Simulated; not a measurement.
Single-point calculation, with input and output: C₁₀H₁₀Cl₂Zr

- system: C₁₀H₁₀Cl₂Zr, multiplicity 3
- method: UKS r2SCAN-D4/def2-SVP

The geometry comes from this level: PBE-D4/def2-SVP.

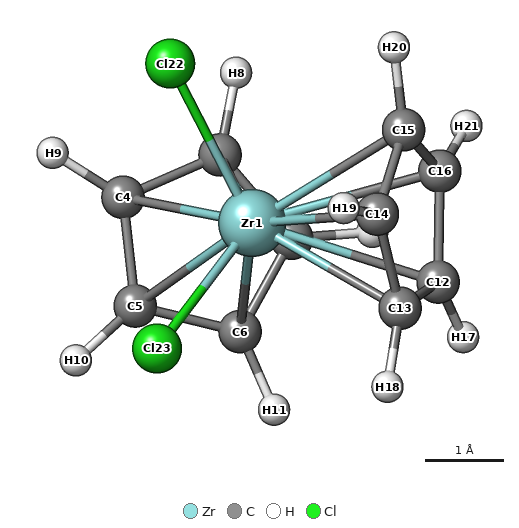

The structure as given in the input (ball-and-stick view, seen at a tilt; atoms are numbered from 1 in the order of the input). Sticks mark near contacts. Bond lengths as drawn: Cl–Zr 2.42 to 2.43 Å, C–C 1.42 to 1.43 Å, C–H 1.10 Å and C–Zr 2.51 to 2.56 Å.

### Input
```yaml
crystal:
  periodic: [false, false, false]
  atoms:
    - {symbol: Zr, position_ang: [0.695527, 0.003031, 0.002106]}
    - {symbol: C, position_ang: [-1.344413, 0.198357, 1.478012]}
    - {symbol: C, position_ang: [-0.432587, 1.195203, 1.924409]}
    - {symbol: C, position_ang: [0.696892, 0.532100, 2.500050]}
    - {symbol: C, position_ang: [0.486272, -0.866357, 2.396635]}
    - {symbol: C, position_ang: [-0.764908, -1.080386, 1.741373]}
    - {symbol: H, position_ang: [-2.322262, 0.379737, 1.016686]}
    - {symbol: H, position_ang: [-0.567417, 2.281003, 1.843476]}
    - {symbol: H, position_ang: [1.587485, 1.022141, 2.909919]}
    - {symbol: H, position_ang: [1.185884, -1.647750, 2.713193]}
    - {symbol: H, position_ang: [-1.210897, -2.055960, 1.509076]}
    - {symbol: C, position_ang: [-1.181886, -0.631424, -1.548312]}
    - {symbol: C, position_ang: [-0.009513, -1.179112, -2.135849]}
    - {symbol: C, position_ang: [0.830943, -0.098198, -2.538442]}
    - {symbol: C, position_ang: [0.162833, 1.119437, -2.225737]}
    - {symbol: C, position_ang: [-1.072345, 0.797651, -1.596817]}
    - {symbol: H, position_ang: [-2.027682, -1.202647, -1.146294]}
    - {symbol: H, position_ang: [0.228125, -2.245044, -2.228861]}
    - {symbol: H, position_ang: [1.828121, -0.190261, -2.985421]}
    - {symbol: H, position_ang: [0.554824, 2.128552, -2.394896]}
    - {symbol: H, position_ang: [-1.819269, 1.518479, -1.241859]}
    - {symbol: Cl, position_ang: [2.238206, 1.873542, 0.021790]}
    - {symbol: Cl, position_ang: [2.258064, -1.852074, -0.014224]}
basis:
  gaussian: {orbitals: def2-SVP, initial_orbitals: start.molden}
magnetization: {spin_polarized: true, initial_magnetization: 2}
hamiltonian: {xc: r2scan, dispersion: d4}
scf: {omitted_lower_state_checks: [starts]}
output: {orbitals: {seedname: orbitals}}
```

Launched with:
```bash
dft run in.yaml --threads 4 --pin off --events-out ev --progress --plain --max-ram 6963MiB
```

### Log
```
Functional definition: r2SCAN
  name "r2SCAN"
  cite "Furness, Kaplan, Ning, Perdew & Sun, J. Phys. Chem. Lett. 11, 8208 (2020) doi:10.1021/acs.jpclett.0c02405"
  cite "Furness, Kaplan, Ning, Perdew & Sun, J. Phys. Chem. Lett. 11, 9248 (2020) doi:10.1021/acs.jpclett.0c03077"
  parent r2scan
  parameter k0 = 0.174
  parameter k1 = 0.065
  parameter a1 = 4.9479
  exchange = r2scan_x(k0 = k0, k1 = k1, a1 = a1)
  correlation = r2scan_c
these checks for a lower state are left out or cut short: starts
2828 factors; their error is unknown
mean field evaluation 1: about -36839.2575 eV, gradient 3.8e0 eV
mean field evaluation 2: about -36839.3461 eV, gradient 1.0e-1 eV
mean field evaluation 4: about -36839.1877 eV, gradient 1.9e-3 eV
mean field evaluation 8: about -36839.1877 eV, gradient 5.1e-5 eV
mean field -36839.18771943 eV, -1353.8151781909 hartree, gradient 8.5e-6 eV, S^2 2.008259; 0 other end points of the search recorded, 0 dependent functions left out
reference -36839.18776725 eV, -1353.8151799482 hartree; 59, 57 occupied and 198, 200 virtual orbitals, 2828 factors
Total energy: -36839.43810842 eV, -1353.8243798165 hartree
Checks for a lower state left out: starts
```

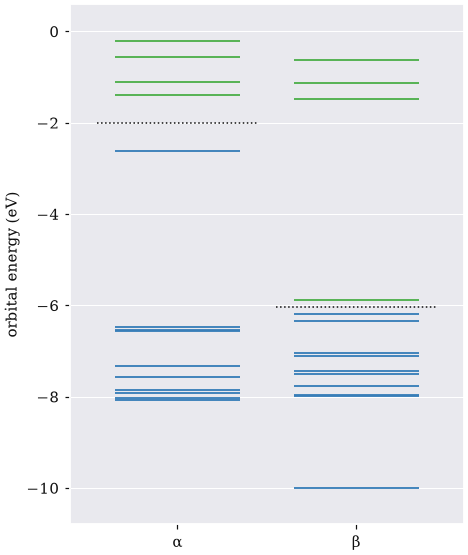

Orbital energies near the frontier for α and β spins; the dotted line parts filled from empty levels, and levels within 0.02 eV of each other stand side by side. α: highest filled −2.61 eV, lowest empty −1.39 eV, 1.22 eV apart; β: highest filled −6.19 eV, lowest empty −5.89 eV, 0.30 eV apart.

### Results in brief

```json
{"quantity": "outcome", "value": "converged"}
{"quantity": "total energy", "value": "−36839.4381 eV"}
{"quantity": "mean-field energy", "value": "−36839.1878 eV"}
{"quantity": "dispersion energy", "value": "−0.2503 eV"}
{"quantity": "⟨S²⟩", "value": "2.008"}
{"quantity": "SCF solution under orbital rotations", "value": "stable"}
{"quantity": "HOMO (either spin)", "value": "−2.61 eV"}
{"quantity": "LUMO (either spin)", "value": "−5.89 eV"}
{"quantity": "hardware", "value": "4 threads of Arm Neoverse V2, 23 GiB of memory available, shared host"}
{"quantity": "wall time", "value": "36 s (CPU time 2.3 min)"}
{"quantity": "peak memory", "value": "0.86 GiB"}
```
